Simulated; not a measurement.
# Where the states of 1T-ZrS₂ monolayer stretched by 5 % lie

1T-ZrS₂ monolayer stretched by 5 %, a = 3.811 Å in the plane. A PBEsol calculation by the program (a plane-wave cutoff of 420 eV and 12 × 12 × 1 k-points). The curves are smoothed (Gaussian, σ = 0.11 eV). Zero is the top of the valence band.

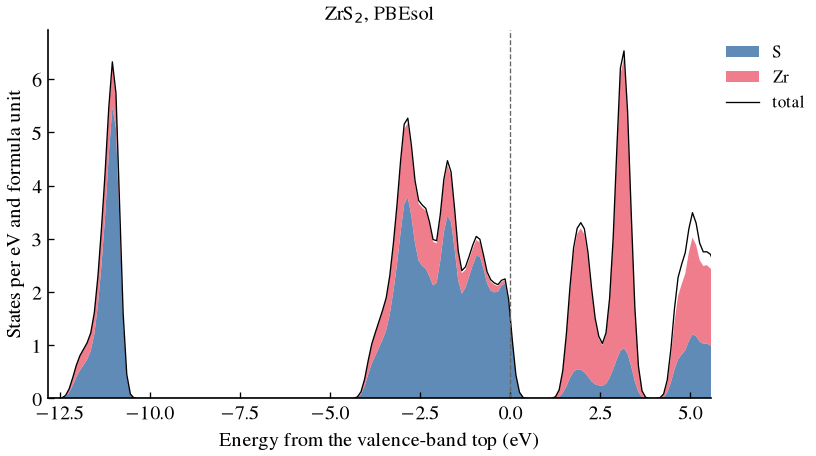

The uppermost 1 eV of the filled states is almost purely S 3p (92 %). A gap of 1.6 eV follows; the lowest empty states (up to 1.5 eV above the edge) are mainly Zr 4d (79 %) with S 3p (16 %). The tallest filled peak in the plot stands near −11.0 eV and is mainly S 3s (86 %) with Zr 4d (11 %). The filled states in the plot form two groups, 6.7 eV from each other: 12 electrons per formula unit between −4.0 and 0.0 eV (S 3p leads) and 4 electrons per formula unit between −12.2 and −10.7 eV (S 3s leads).

PBEsol as a rule gives too small a gap.

Measured cost: 2.9 s on 4 threads of Intel Xeon Platinum 8375C at 2.90GHz (Ice Lake), shared host (SCF, states at listed k-points and DOS, PBEsol, ZrS2, 3 atoms, k-mesh 12×12×1, cutoff 420 eV).
